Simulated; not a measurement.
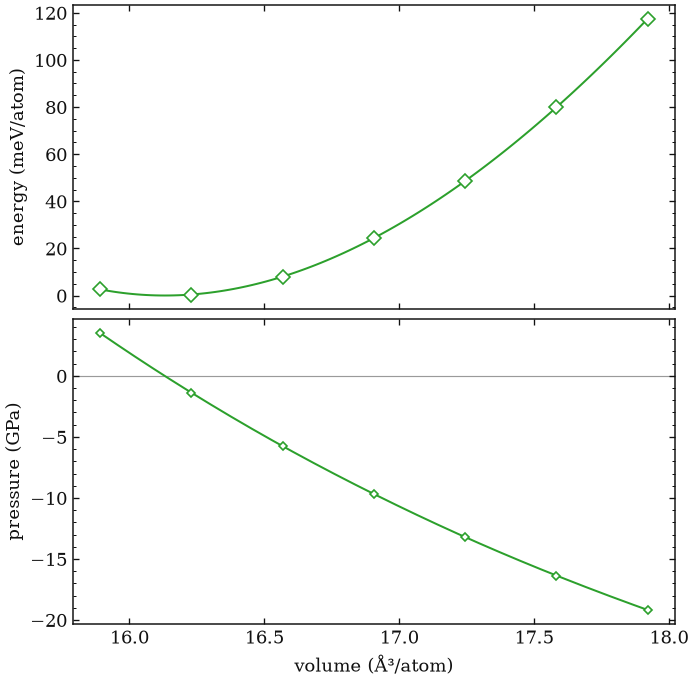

The picture above shows the energy and pressure against volume for Nb₂Ru, space group Fmmm (No. 69).

Cell as given: a = 7.020 Å, b = 6.823 Å, c = 2.851 Å, α = 82.02°, β = 74.27°, γ = 23.72°; 3 atoms.

Calculation: all-electron LAPW DFT, no spin polarisation; energies at scaled volumes of the given cell, shape and fractions fixed, counted from the fit's minimum, third-order Birch-Murnaghan fit. Level: PBEsol.

```
         setting                                   value
          k mesh                                10×10×10
     occupations                             Fermi–Dirac
  smearing width                                 0.05 eV
      potentials  all electron LAPW, scalar relativistic
program settings               basis error eV/atom 0.001
```

Q: How stiff is the solid, and where is its volume at rest?

A: A third-order Birch–Murnaghan fit gives V0 = 16.13 Å³/atom, B0 = 228 GPa and B′ = 4.2.

Q: What does the pressure do across the range?

A: It falls from 3.50 GPa at volume 15.89 Å³/atom to −19.18 GPa at 17.92 Å³/atom, and changes sign near 16.13 Å³/atom.

Keep in mind: shape and atomic fractions are frozen while scaling, which makes layered, chain and framework solids too stiff.

Run time: the PBEsol equation of state behind this (3 atoms in its input) took 10 min of wall time on 2 threads of Arm Neoverse V1. The host was shared, and the program was a development build.
